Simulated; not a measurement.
**Single-point calculation of Pd₂H₂**

The run: single-point calculation of Pd₂H₂. Method and program: RKS PBE0-D4/def2-SVP.

The geometry comes from this level: r2SCAN-D4/def2-TZVP.

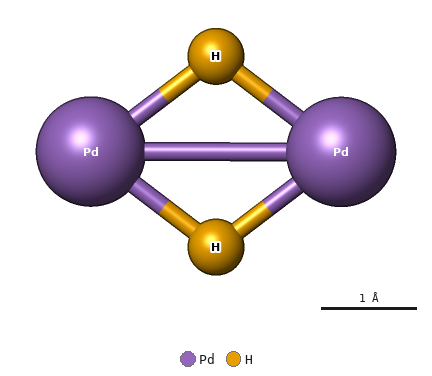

Fig. 1: The structure as given in the input (ball-and-stick view, seen on its broad side). Sticks mark near contacts.

Input file
```yaml
crystal:
  periodic: [false, false, false]
  atoms:
    - {symbol: Pd, position_ang: [0.668053, -0.495813, 1.025394]}
    - {symbol: Pd, position_ang: [-0.668043, 0.495849, -1.025417]}
    - {symbol: H, position_ang: [0.339875, -0.744776, -0.581686]}
    - {symbol: H, position_ang: [-0.339874, 0.744740, 0.581708]}
basis:
  gaussian: {orbitals: def2-SVP, initial_orbitals: start.molden}
hamiltonian: {xc: pbe0, dispersion: d4}
scf: {omitted_lower_state_checks: [starts]}
output: {orbitals: {seedname: orbitals}}
```

Launch command:
```bash
dft run in.yaml --threads 4 --pin off --events-out ev --progress --plain --max-ram 3916MiB
```

The program's output
```
Functional definition: PBE0
  name "PBE0"
  cite "Adamo & Barone, J. Chem. Phys. 110, 6158 (1999) doi:10.1063/1.478522"
  cite "Perdew, Burke & Ernzerhof, Phys. Rev. Lett. 77, 3865 (1996) doi:10.1103/PhysRevLett.77.3865"
  parent pbe
  parameter a = 0.25
  parameter kappa = 0.804
  parameter beta = 0.06672455060314922
  exchange = (1 - a)*pbe_x(kappa = kappa, mu = beta*pi^2/3) + a*exact_x
  correlation = pbe_c(beta = beta)
these checks for a lower state are left out or cut short: starts
806 factors; their error is unknown
mean field evaluation 1: about -6991.0947 eV, gradient 4.1e0 eV
mean field evaluation 2: about -6991.1036 eV, gradient 1.3e-2 eV
mean field evaluation 4: about -6991.2784 eV, gradient 1.2e-4 eV
mean field -6991.27836088 eV, -256.9247409037 hartree, gradient 9.0e-6 eV, S^2 0.000000; 0 other end points of the search recorded, 0 dependent functions left out
reference -6991.27840272 eV, -256.9247424411 hartree; 19, 19 occupied and 53, 53 virtual orbitals, 806 factors
Total energy: -6991.36741708 eV, -256.9280136586 hartree
Checks for a lower state left out: starts
```

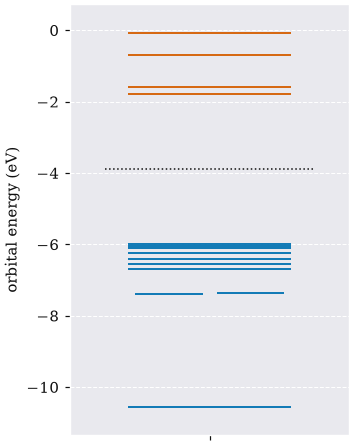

Fig. 2: Orbital energies near the frontier; the dotted line parts filled from empty levels, and levels within 0.02 eV of each other stand side by side. Highest filled −5.98 eV, lowest empty −1.79 eV, 4.19 eV apart.

Summary

| quantity | value |
| --- | --- |
| outcome | converged |
| total energy | −6991.3674 eV |
| mean-field energy | −6991.2784 eV |
| dispersion energy | −0.0890 eV |
| SCF solution under orbital rotations | stable |
| HOMO | −5.98 eV |
| LUMO | −1.79 eV |
| hardware | 4 threads of Arm Neoverse V1, 23 GiB of memory available, shared host |
| wall time | 0.7 s (CPU time 2.4 s) |
| peak memory | 0.23 GiB |
